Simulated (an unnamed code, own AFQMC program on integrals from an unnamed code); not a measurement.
# C2 (singlet): AFQMC on the coupled-cluster ladder at distance C1–C2 = 2.771 Å, 6-31G

Aim: compute C2 (singlet) with auxiliary-field quantum Monte Carlo on the same integrals as coupled cluster, and set the energies side by side.

Method: 6-31G, frozen cores; program: unnamed code, Gaussian basis, and an in-house AFQMC program on its integrals; all values are calculated.

The runs, in order: Full CI; PBE (unrestricted); r2SCAN (unrestricted); PBE0 (unrestricted); B3LYP (unrestricted); CCSD(T) on RHF; wB97M-V (unrestricted); B2PLYP (unrestricted); Full CI; CCSDT(Q) on RHF; CCSDTQ on RHF; Phaseless AFQMC, CISD trial on RHF; Phaseless AFQMC, CISD trial on RHF; UHF; CCSD(T) on UHF; Full CI; Full CI (triplet); CCSDT(Q) on UHF; Phaseless AFQMC, CISD trial on UHF; Phaseless AFQMC, CISD trial on UHF.

11 further runs of the same task are left out: 3 for a known fault of the program, 8 that didn't finish.

## (1) The system

The geometry derives from a PBE0/def2-TZVP stationary point (not a proven minimum). One bond is set to the value named and the two fragments are kept rigid.

2 atoms, charge 0, spin multiplicity 1.

Atoms are counted from 1 here; the program's logs count them from 0.

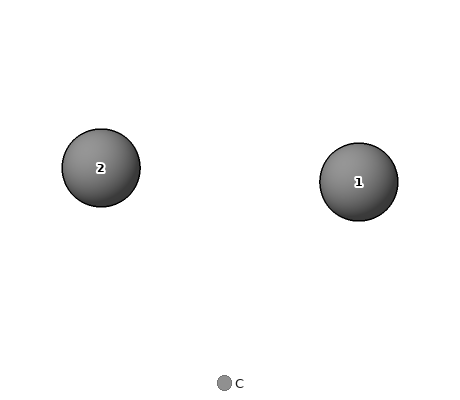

The geometry (carbon grey); atoms are numbered from 1 in the order of the file.

Geometry (Å):

```xyz
2

C     0.0000    0.0000    0.0000
C     0.0000    0.0000    2.7710
```

## (2) Full CI

in.yaml

```yaml
crystal:
  periodic: [false, false, false]
  atoms:
    - {symbol: C, position_ang: [0.000000, 0.000000, 0.000000]}
    - {symbol: C, position_ang: [0.000000, 0.000000, 2.771000]}
basis:
  gaussian: {orbitals: 6-31G}
correlation: {method: fci, electrons: outside_noble_gas}
```

Started as:

```sh
$ dft run in.yaml --threads 1 --pin off --events-out ev --progress --plain --max-ram 24576MiB --backend cuda --devices 0, --max-vram 18GiB
```

The log of the run, cut to the lines that bear on the results:

```text
Functional definition: HF
  name "HF"
  cite "Fock, Z. Phys. 61, 126 (1930) doi:10.1007/BF01340294"
  parent pbe
[...]
399 factors; integrals over basis functions are off by at most 2.5e-8 eV
[...]
mean field -2045.92197289 eV, -75.1862457281 hartree, gradient 8.7e-7 eV, S^2 0.000000; 22 other end points of the search recorded, 0 dependent functions left out; unrestricted orbitals would lower it
[...]
determinant -2045.48399296 eV, -75.1701502624 hartree, with singles and doubles -2048.96154171 eV, -75.2979478218 hartree
determinant -2044.65984316 eV, -75.1398633157 hartree, with singles and doubles -2047.84245176 eV, -75.2568220247 hartree
determinant -2042.78141576 eV, -75.0708323823 hartree, with singles and doubles -2050.46846528 eV, -75.3533262417 hartree
[...]
unrestricted determinant -2048.92438040 eV, -75.2965821688 hartree, S^2 1.9978
2 core orbitals not correlated: weight in the atoms' cores, before any rotation towards them, 1.000 or more for the frozen orbitals, at most 0.000 for the correlated occupied ones
reference -2045.48399296 eV, -75.1701502624 hartree; 4, 4 occupied and 12, 12 virtual orbitals, 399 factors
state -2052.77771084 eV, -75.4381894505 hartree
2 core orbitals not correlated: weight in the atoms' cores, before any rotation towards them, 1.000 or more for the frozen orbitals, at most 0.000 for the correlated occupied ones
state -2052.77771216 eV, -75.4381894990 hartree
Total energy: -2052.77771216 eV, -75.4381894990 hartree
```

It took 60 s on 1 × NVIDIA H100 80GB HBM3 with 1 thread of AMD EPYC 7R13 (Zen 3), shared host; peak host memory 1.5 GiB.

From the report: 414,864 determinants, symmetry Ag.

## (3) PBE (unrestricted)

Changes to in.yaml since step 2:

```diff
@@ -7,2 +7,4 @@
   gaussian: {orbitals: 6-31G}
-correlation: {method: fci, electrons: outside_noble_gas}
+magnetization: {spin_polarized: true, initial_magnetization: 0}
+hamiltonian: {xc: {name: PBE}}
+output: {orbitals: {seedname: orbitals}}
```

Started as:

```sh
$ dft run in.yaml --threads 1 --pin off --events-out ev --progress --plain --max-ram 8192MiB --backend cpu
```

The log of the run, cut to the lines that bear on the results:

```text
Functional definition: PBE
  name "PBE"
  cite "Perdew, Burke & Ernzerhof, Phys. Rev. Lett. 77, 3865 (1996) doi:10.1103/PhysRevLett.77.3865"
  parent pbe
[...]
254 factors; integrals over basis functions are off by at most 2.0e-4 eV
[...]
mean field -2056.65372162 eV, -75.5806302197 hartree, gradient 3.9e-6 eV, S^2 1.848194; 26 other end points of the search recorded, 0 dependent functions left out
reference -2056.65374167 eV, -75.5806309563 hartree; 6, 6 occupied and 12, 12 virtual orbitals, 254 factors
Total energy: -2056.65374167 eV, -75.5806309563 hartree
```

Wall time 3.4 s (1 thread of AMD EPYC 7R13 (Zen 3), shared host); peak memory 1.5 GiB.

From the report: ⟨S²⟩ of the determinant 1.848 (pure singlet: 0.00). The determinant is far from a pure spin state, so its energy mixes those of several spin states (harmless only where they are near-degenerate, as at dissociation).

## (4) r2SCAN (unrestricted)

Changes to in.yaml since step 3:

```diff
@@ -8,3 +8,2 @@
 magnetization: {spin_polarized: true, initial_magnetization: 0}
-hamiltonian: {xc: {name: PBE}}
-output: {orbitals: {seedname: orbitals}}
+hamiltonian: {xc: {name: r2SCAN}}
```

The command is unchanged.

The log of the run, cut to the lines that bear on the results:

```text
Functional definition: r2SCAN
  name "r2SCAN"
  cite "Furness, Kaplan, Ning, Perdew & Sun, J. Phys. Chem. Lett. 11, 8208 (2020) doi:10.1021/acs.jpclett.0c02405"
  cite "Furness, Kaplan, Ning, Perdew & Sun, J. Phys. Chem. Lett. 11, 9248 (2020) doi:10.1021/acs.jpclett.0c03077"
  parent r2scan
[...]
254 factors; integrals over basis functions are off by at most 2.0e-4 eV
[...]
mean field -2058.44992608 eV, -75.6466395160 hartree, gradient 3.6e-6 eV, S^2 1.923639; 27 other end points of the search recorded, 0 dependent functions left out
reference -2058.44993094 eV, -75.6466396947 hartree; 6, 6 occupied and 12, 12 virtual orbitals, 254 factors
Total energy: -2058.44993094 eV, -75.6466396947 hartree
```

Wall time 8.5 s (1 thread of AMD EPYC 7R13 (Zen 3), shared host); peak memory 1.5 GiB.

From the report: ⟨S²⟩ of the determinant 1.924 (pure singlet: 0.00). The determinant is far from a pure spin state, so its energy mixes those of several spin states (harmless only where they are near-degenerate, as at dissociation).

## (5) PBE0 (unrestricted)

Changes to in.yaml since step 4:

```diff
@@ -8,2 +8,3 @@
 magnetization: {spin_polarized: true, initial_magnetization: 0}
-hamiltonian: {xc: {name: r2SCAN}}
+hamiltonian: {xc: {name: PBE0}}
+output: {orbitals: {seedname: orbitals}}
```

Launched as before.

The log of the run, cut to the lines that bear on the results:

```text
Functional definition: PBE0
  name "PBE0"
  cite "Adamo & Barone, J. Chem. Phys. 110, 6158 (1999) doi:10.1063/1.478522"
  cite "Perdew, Burke & Ernzerhof, Phys. Rev. Lett. 77, 3865 (1996) doi:10.1103/PhysRevLett.77.3865"
  parent pbe
[...]
254 factors; integrals over basis functions are off by at most 2.0e-4 eV
[...]
mean field -2056.96724254 eV, -75.5921519009 hartree, gradient 3.9e-6 eV, S^2 1.917607; 17 other end points of the search recorded, 0 dependent functions left out
reference -2056.96725827 eV, -75.5921524791 hartree; 6, 6 occupied and 12, 12 virtual orbitals, 254 factors
Total energy: -2056.96725827 eV, -75.5921524791 hartree
```

It took 2.5 s on 1 thread of AMD EPYC 7R13 (Zen 3), shared host; peak memory 1.5 GiB.

From the report: ⟨S²⟩ of the determinant 1.918 (pure singlet: 0.00). The determinant is far from a pure spin state, so its energy mixes those of several spin states (harmless only where they are near-degenerate, as at dissociation).

## (6) B3LYP (unrestricted)

Changes to in.yaml since step 5:

```diff
@@ -8,3 +8,2 @@
 magnetization: {spin_polarized: true, initial_magnetization: 0}
-hamiltonian: {xc: {name: PBE0}}
-output: {orbitals: {seedname: orbitals}}
+hamiltonian: {xc: {name: B3LYP}}
```

The command is unchanged.

The log of the run, cut to the lines that bear on the results:

```text
Functional definition: B3LYP
  name "B3LYP"
  cite "Stephens, Devlin, Chabalowski & Frisch, J. Phys. Chem. 98, 11623 (1994) doi:10.1021/j100096a001"
  cite "Becke, Phys. Rev. A 38, 3098 (1988) doi:10.1103/PhysRevA.38.3098"
  cite "Lee, Yang & Parr, Phys. Rev. B 37, 785 (1988) doi:10.1103/PhysRevB.37.785"
  cite "Vosko, Wilk & Nusair, Can. J. Phys. 58, 1200 (1980) doi:10.1139/p80-159"
[...]
254 factors; integrals over basis functions are off by at most 2.0e-4 eV
[...]
mean field -2059.85214725 eV, -75.6981701934 hartree, gradient 5.5e-6 eV, S^2 1.890205; 16 other end points of the search recorded, 0 dependent functions left out
reference -2059.85231177 eV, -75.6981762395 hartree; 6, 6 occupied and 12, 12 virtual orbitals, 254 factors
Total energy: -2059.85231177 eV, -75.6981762395 hartree
```

It took 2.9 s on 1 thread of AMD EPYC 7R13 (Zen 3), shared host; peak memory 1.5 GiB.

From the report: ⟨S²⟩ of the determinant 1.890 (pure singlet: 0.00). The determinant is far from a pure spin state, so its energy mixes those of several spin states (harmless only where they are near-degenerate, as at dissociation).

## (7) CCSD(T) on RHF

Changes to in.yaml since step 6:

```diff
@@ -7,3 +7,3 @@
   gaussian: {orbitals: 6-31G}
-magnetization: {spin_polarized: true, initial_magnetization: 0}
-hamiltonian: {xc: {name: B3LYP}}
+magnetization: {spin_polarized: false}
+correlation: {method: ccsd_t, electrons: outside_noble_gas, hamiltonian_folder: ham}
```

Started as:

```sh
$ dft run in.yaml --threads 1 --pin off --events-out ev --progress --plain --max-ram 24576MiB --backend cuda --devices 0, --max-vram 18GiB
```

The log of the run, cut to the lines that bear on the results:

```text
Functional definition: HF
  name "HF"
  cite "Fock, Z. Phys. 61, 126 (1930) doi:10.1007/BF01340294"
  parent pbe
[...]
254 factors; integrals over basis functions are off by at most 2.0e-4 eV
[...]
mean field -2045.92191125 eV, -75.1862434627 hartree, gradient 7.1e-7 eV, S^2 0.000000; 22 other end points of the search recorded, 0 dependent functions left out; unrestricted orbitals would lower it
[...]
second order -13.23721438 eV of doubles, -0.00000000 eV of singles
cycle   1  -7.28295822 eV  change    -1.1e0 eV  update   1.3e-1
[...]
cycle  31  -11.99162980 eV  change   -5.2e-6 eV  update   1.0e-6
perturbative correction -1.72100346 eV, -0.0632457108 hartree
WARN: the results are in doubt because among natural orbitals full CI differs from the method by +0.655 eV
Total energy: -2054.45537569 eV, -75.4998424966 hartree
In doubt: among natural orbitals full CI differs from the method by +0.655 eV
```

Run time: 19 s. Hardware: 1 × NVIDIA H100 80GB HBM3 with 1 thread of AMD EPYC 7R13 (Zen 3), shared host; peak host memory 1.5 GiB.

From the report: correlation -13.7126 eV; T1 0.047; largest double amplitude 0.79. The program marks this result as in doubt; its last lines say why.

This run also writes the integrals to the folder ham.

## (8) wB97M-V (unrestricted)

in.yaml

```yaml
crystal:
  periodic: [false, false, false]
  atoms:
    - {symbol: C, position_ang: [0.000000, 0.000000, 0.000000]}
    - {symbol: C, position_ang: [0.000000, 0.000000, 2.771000]}
basis:
  gaussian: {orbitals: 6-31G}
magnetization: {spin_polarized: true, initial_magnetization: 0}
hamiltonian: {xc: {name: wB97M-V}}
output: {orbitals: {seedname: orbitals}}
```

Started as:

```sh
$ dft run in.yaml --threads 1 --pin off --events-out ev --progress --plain --max-ram 8192MiB --backend cpu
```

The log of the run, cut to the lines that bear on the results:

```text
Functional definition: wB97M-V
  name "wB97M-V"
  cite "Mardirossian & Head-Gordon, J. Chem. Phys. 144, 214110 (2016) doi:10.1063/1.4952647"
  cite "Becke, J. Chem. Phys. 107, 8554 (1997) doi:10.1063/1.475007"
  cite "Vydrov & Van Voorhis, J. Chem. Phys. 133, 244103 (2010) doi:10.1063/1.3521275"
  # Of w^i u^j: cxij and so on, Table III.
[...]
  gx(w, u) = 1 - cx + cx01*u + cx10*w
[...]
254 factors; integrals over basis functions are off by at most 2.0e-4 eV
78 factors; integrals over basis functions are off by at most 2.8e-6 eV
[...]
mean field -2059.04676620 eV, -75.6685729860 hartree, gradient 1.0e-6 eV, S^2 1.813418; 15 other end points of the search recorded, 0 dependent functions left out
reference -2059.04678538 eV, -75.6685736907 hartree; 6, 6 occupied and 12, 12 virtual orbitals, 254 factors
Total energy: -2059.04678538 eV, -75.6685736907 hartree
```

Wall time 11 s (1 thread of AMD EPYC 7R13 (Zen 3), shared host); peak memory 1.5 GiB.

From the report: ⟨S²⟩ of the determinant 1.813 (pure singlet: 0.00). The determinant is far from a pure spin state, so its energy mixes those of several spin states (harmless only where they are near-degenerate, as at dissociation).

## (9) B2PLYP (unrestricted)

Changes to in.yaml since step 8:

```diff
@@ -8,3 +8,3 @@
 magnetization: {spin_polarized: true, initial_magnetization: 0}
-hamiltonian: {xc: {name: wB97M-V}}
-output: {orbitals: {seedname: orbitals}}
+hamiltonian: {xc: {name: B2PLYP}}
+correlation: {electrons: outside_noble_gas}
```

Same command.

The log of the run, cut to the lines that bear on the results:

```text
Functional definition: B2PLYP
  name "B2PLYP"
  cite "Grimme, J. Chem. Phys. 124, 034108 (2006) doi:10.1063/1.2148954"
  cite "Becke, Phys. Rev. A 38, 3098 (1988) doi:10.1103/PhysRevA.38.3098"
  cite "Lee, Yang & Parr, Phys. Rev. B 37, 785 (1988) doi:10.1103/PhysRevB.37.785"
[...]
254 factors; integrals over basis functions are off by at most 2.0e-4 eV
[...]
mean field -2056.77064142 eV, -75.5849269430 hartree, gradient 3.1e-8 eV, S^2 1.964595; 14 other end points of the search recorded, 0 dependent functions left out
2 core orbitals not correlated: weight in the atoms' cores, before any rotation towards them, 1.000 or more for the frozen orbitals, at most 0.000 for the correlated occupied ones
reference -2056.77074839 eV, -75.5849308739 hartree; 4, 4 occupied and 12, 12 virtual orbitals, 254 factors
second order -1.77479442 eV of doubles, -0.00000000 eV of singles
Total energy: -2057.24994288 eV, -75.6025409467 hartree
```

It took 2.2 s on 1 thread of AMD EPYC 7R13 (Zen 3), shared host; peak memory 1.5 GiB.

From the report: ⟨S²⟩ of the determinant 1.965 (pure singlet: 0.00). The determinant is far from a pure spin state, so its energy mixes those of several spin states (harmless only where they are near-degenerate, as at dissociation).

## (10) Full CI

in.yaml

```yaml
hamiltonian:
  integrals:
    folder: ../ham
correlation: {method: fci}
```

Started as:

```sh
$ dft run in.yaml --threads 1 --pin off --events-out ev --progress --plain --max-ram 24576MiB --backend cuda --devices 0, --max-vram 18GiB
```

The log of the run:

```text
Functional definition: HF
  name "HF"
  cite "Fock, Z. Phys. 61, 126 (1930) doi:10.1007/BF01340294"
  parent pbe
  exchange = exact_x
  correlation = 0
reference -2040.74274243 eV, -74.9959125190 hartree; 4, 4 occupied and 12, 12 virtual orbitals, 254 factors
state -2052.77787183 eV, -75.4381953671 hartree
Total energy: -2052.77787183 eV, -75.4381953671 hartree
```

Run time: 30 s. Hardware: 1 × NVIDIA H100 80GB HBM3 with 1 thread of AMD EPYC 7R13 (Zen 3), shared host; peak host memory 1.5 GiB.

From the report: 414,864 determinants.

## (11) CCSDT(Q) on RHF

in.yaml

```yaml
crystal:
  periodic: [false, false, false]
  atoms:
    - {symbol: C, position_ang: [0.000000, 0.000000, 0.000000]}
    - {symbol: C, position_ang: [0.000000, 0.000000, 2.771000]}
basis:
  gaussian: {orbitals: 6-31G}
magnetization: {spin_polarized: false}
correlation: {method: ccsdt_q, electrons: outside_noble_gas}
```

Launched as before.

The log of the run, cut to the lines that bear on the results:

```text
Functional definition: HF
  name "HF"
  cite "Fock, Z. Phys. 61, 126 (1930) doi:10.1007/BF01340294"
  parent pbe
[...]
399 factors; integrals over basis functions are off by at most 2.5e-8 eV
[...]
mean field -2045.92197289 eV, -75.1862457281 hartree, gradient 8.7e-7 eV, S^2 0.000000; 22 other end points of the search recorded, 0 dependent functions left out; unrestricted orbitals would lower it
[...]
second order -13.23724079 eV of doubles, -0.00000000 eV of singles
cycle   1  -7.28295982 eV  change    -1.1e0 eV  update   1.5e-1
[...]
cycle  51  -12.51653630 eV  change   -1.7e-7 eV  update   2.0e-7
perturbative correction 1.65833307 eV, 0.0609426164 hartree
WARN: the results are in doubt because among natural orbitals full CI differs from the method by -0.804 eV
Total energy: -2051.60100132 eV, -75.3949461733 hartree
In doubt: among natural orbitals full CI differs from the method by -0.804 eV
```

It took 14 s on 1 × NVIDIA H100 80GB HBM3 with 1 thread of AMD EPYC 7R13 (Zen 3), shared host; peak host memory 1.5 GiB.

From the report: correlation -10.8582 eV; T1 0.046; largest double amplitude 0.82. Mind the lines of doubt at the end of the log.

## (12) CCSDTQ on RHF

Changes to in.yaml since step 11:

```diff
@@ -8,2 +8,2 @@
 magnetization: {spin_polarized: false}
-correlation: {method: ccsdt_q, electrons: outside_noble_gas}
+correlation: {method: ccsdtq, electrons: outside_noble_gas}
```

Same command.

The log of the run, cut to the lines that bear on the results:

```text
Functional definition: HF
  name "HF"
  cite "Fock, Z. Phys. 61, 126 (1930) doi:10.1007/BF01340294"
  parent pbe
[...]
399 factors; integrals over basis functions are off by at most 2.5e-8 eV
[...]
mean field -2045.92197289 eV, -75.1862457281 hartree, gradient 8.7e-7 eV, S^2 0.000000; 22 other end points of the search recorded, 0 dependent functions left out; unrestricted orbitals would lower it
[...]
reference -2040.74279809 eV, -74.9959145647 hartree; 4, 4 occupied and 12, 12 virtual orbitals, 399 factors
second order -13.23724079 eV of doubles, -0.00000000 eV of singles
cycle   1  -7.28295808 eV  change    -1.1e0 eV  update   1.5e-1
[...]
cycle  72  -11.92482653 eV  change    2.8e-7 eV  update   3.1e-7
WARN: the results are in doubt because among natural orbitals full CI differs from the method by -0.200 eV
Total energy: -2052.66762463 eV, -75.4341438569 hartree
In doubt: among natural orbitals full CI differs from the method by -0.200 eV
```

Run time: 8 s. Hardware: 1 × NVIDIA H100 80GB HBM3 with 1 thread of AMD EPYC 7R13 (Zen 3), shared host; peak host memory 1.5 GiB.

From the report: correlation -11.9248 eV; T1 0.043; largest double amplitude 0.83. The program marks this result as in doubt; its last lines say why.

## (13) Phaseless AFQMC, CISD trial on RHF

It reads the integrals that the CCSD(T) run on this determinant wrote.

Started as:

```sh
$ afqmc ham --method phaseless --trial cisd --walkers 4000 --populations 20 --least-time 60 --time-step 0.005 --steps-per-block 50 --equilibration-blocks 40 --max-blocks 4000 --target-error 0.00034 --factor-cut 1e-05 --seed 6533 --release-times 0.24,0.51,0.99,1.62,2.4 --release-step 0.03 --release-every 3 --taylor-order 6
```

The log of the run:

```text
orbitals 16  electrons 4 4  factors 84 of 254
reference energy -74.99591252 Eh
CCSD correlation -0.44068481 Eh in 20 cycles, weight of the determinant in the CISD state 0.3318
energy of the start -75.436606 Eh
 block  time / (1/Eh)  mean weight  energy / Eh
     1     0.250  0.9994  -75.403426
     2     0.500  0.9998  -75.388641
     3     0.750  0.9997  -75.381856
     4     1.000  0.9998  -75.379502
     5     1.250  0.9998  -75.376088
     6     1.500  1.0000  -75.376191
     7     1.750  0.9998  -75.377538
     8     2.000  0.9994  -75.382139
     9     2.250  0.9998  -75.388200
    10     2.500  1.0000  -75.385351
    18     4.500  0.9999  -75.383336
    35     8.750  1.0001  -75.387238
    52    13.000  0.9998  -75.383115
    69    17.250  0.9996  -75.383258
    86    21.500  1.0003  -75.381582
   103    25.750  1.0001  -75.373062
   120    30.000  1.0004  -75.375838
   137    34.250  0.9998  -75.376453
   154    38.500  1.0004  -75.383488
   171    42.750  0.9998  -75.371050
   188    47.000  0.9997  -75.380066
   205    51.250  1.0003  -75.372879
   222    55.500  0.9996  -75.375299
   239    59.750  1.0001  -75.384061
   256    64.000  1.0005  -75.371782
   273    68.250  1.0004  -75.373300
   290    72.500  0.9995  -75.376748
   307    76.750  0.9999  -75.383720
   324    81.000  1.0001  -75.377762
   341    85.250  1.0005  -75.377645
   358    89.500  0.9993  -75.374997
   375    93.750  0.9997  -75.383095
   392    98.000  0.9998  -75.385835
   409   102.250  1.0006  -75.378613
   426   106.500  0.9998  -75.375232
   443   110.750  0.9998  -75.375201
   460   115.000  0.9994  -75.382551
   477   119.250  1.0003  -75.378728
   494   123.500  1.0003  -75.374447
   511   127.750  1.0004  -75.361696
   528   132.000  0.9999  -75.383645
   545   136.250  1.0000  -75.375125
   562   140.500  0.9999  -75.374934
   579   144.750  1.0004  -75.375606
   596   149.000  1.0001  -75.376045
   613   153.250  0.9999  -75.369046
   630   157.500  1.0003  -75.381786
   647   161.750  0.9997  -75.370442
   664   166.000  0.9995  -75.374391
   681   170.250  0.9997  -75.372812
   698   174.500  1.0001  -75.386016
error from the spread of 20 populations
released: time / (1/Eh)  energy / Eh  error  mean overlap
  0.24  -75.384865  0.000402  1.0004
  0.51  -75.391210  0.000482  1.0036
  0.99  -75.399494  0.000822  1.0127
  1.62  -75.406402  0.000652  1.0288
  2.40  -75.411636  0.001026  1.0543
energy -75.376941 +/- 0.000381 Eh
```

Energy -2051.1111 ± 0.0104 eV. Caveats: constraint bias not in the error; large difference.

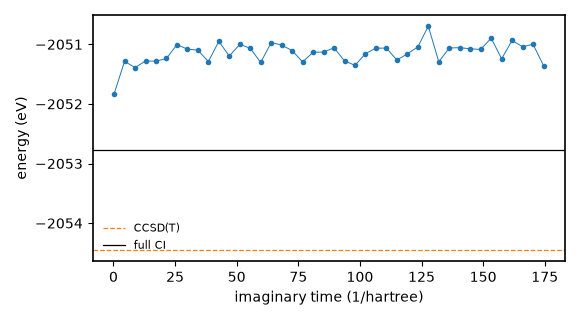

Block energies along the walk.

[end of part 1 of 2]
